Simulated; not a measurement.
# Spin waves in Sr₂NiWO₆

Sr₂NiWO₆ (space group I4/m, No. 87); a = 5.557 Å and c = 7.913 Å. Magnons computed with PBE with a Hubbard term (U − J = 6.0 eV on Ni, a chosen value on which the result depends), from exchange couplings between the atomic moments.

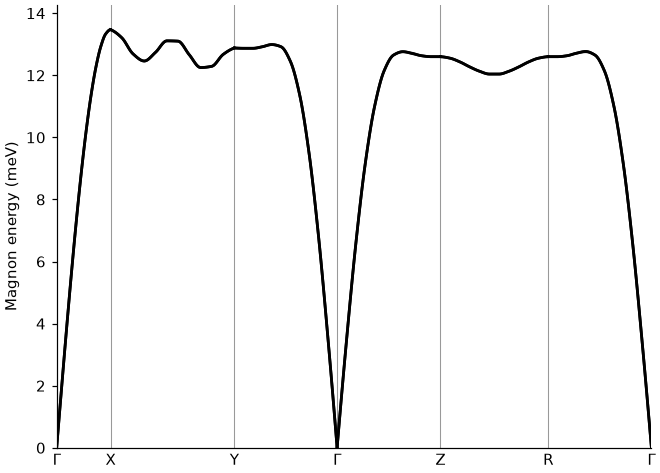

The order computed is antiferromagnetic, with moments of 1.70 μB on Ni. Of the magnetic orders that were compared for this material it has the lowest energy; the real crystal may still order differently. Two branches, one for each magnetic atom of the cell and coinciding, reach up to 13.5 meV, at X. From Γ towards X the energy starts out roughly in proportion to the wavevector, as it should in an antiferromagnet. The path runs in the Brillouin zone of the magnetic cell, which is smaller than that of the crystal. Spin–orbit coupling, which would open a small gap at Γ, is left out.

Measured cost: 23 min on 4 threads of Arm Neoverse V2, shared host (SCF, exchange couplings and bands, from a saved state, PBE+U, spin-polarised, Sr2NiWO6, 20 atoms, k-mesh 6×3×6, cutoff 420 eV). The earlier runs whose files it reads are not counted.
